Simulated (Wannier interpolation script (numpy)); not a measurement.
# How Tc turns charge current into spin current

Tc (space group P6₃/mmc, No. 194); a = 2.740 Å and c = 4.398 Å. Bands with spin–orbit coupling from PBE in Quantum ESPRESSO were turned into Wannier functions on 6 × 6 × 3 k-points and interpolated to 108 × 108 × 54 for the sum, with Fermi occupations at 300 K. σ^z_xy is the flow along x of spin along z, driven by a field along y. Values are in (ħ/e) S/cm and double in the other common unit, ħ/2e. Here x lies along a and z along c.

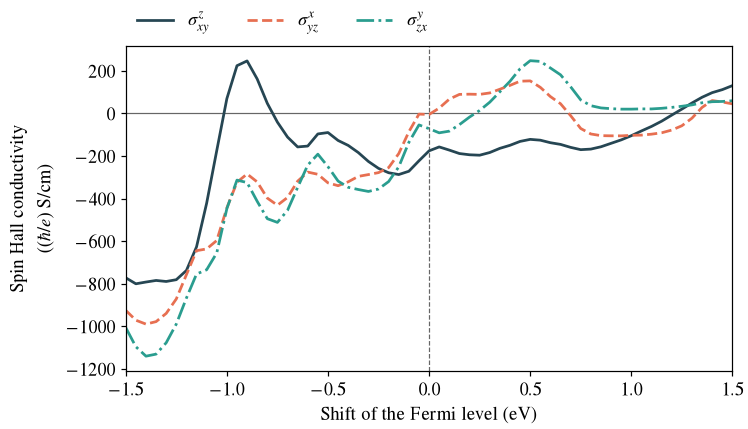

The component σ^z_xy of the neutral crystal, at zero shift, is −176 (ħ/e) S/cm. It is sensitive to the filling: within 0.1 eV to either side it ranges from −272 to −157 (ħ/e) S/cm. σ^z_xy changes sign at about −1.00, −0.75 and +1.20 eV. σ^z_xy lies farthest from zero at −1.45 eV, with −800 (ħ/e) S/cm. Other potentials or Wannier functions can move such values by a tenth or more. Small kinks in the curve can come from the finite mesh. The other components shown are σ^x_yz = −5 and σ^y_zx = −72 (ħ/e) S/cm at the Fermi level, so the response depends on how spin and current lie to the crystal axes. Across the transition series the intrinsic value tends to be negative up to about half filling of the d shell and positive beyond. Tc, with 7 valence electrons, lies close to the change of sign. Shifting the Fermi level leaves the bands as they are, which real doping does only roughly. What impurities add to the effect isn't part of this sum.

Values given without a source come from calculations.

Wall times in the study that this comes from, which may hold more runs than are used here (PBE, spin-orbit, Tc, 2 atoms, cutoff 966 eV), on shared hosts:

| program | run | k-mesh | hardware | wall time |
| --- | --- | --- | --- | --- |
| Quantum ESPRESSO's pw.x | SCF | 9×9×5 | 4 MPI ranks of Intel Xeon 6975P-C (Granite Rapids) | 17 s |
| Quantum ESPRESSO's pw.x | states at fixed density | 6×6×3 | 4 MPI ranks of Intel Xeon 6975P-C (Granite Rapids) | 72 s |
| Wannier interpolation script | sums over meshes up to 108×108×54 | 6×6×3 | 4 threads of Intel Xeon 6975P-C (Granite Rapids) | 63 s |

Each time is that of one step. Some steps read the files of earlier runs, which need not all be listed here.
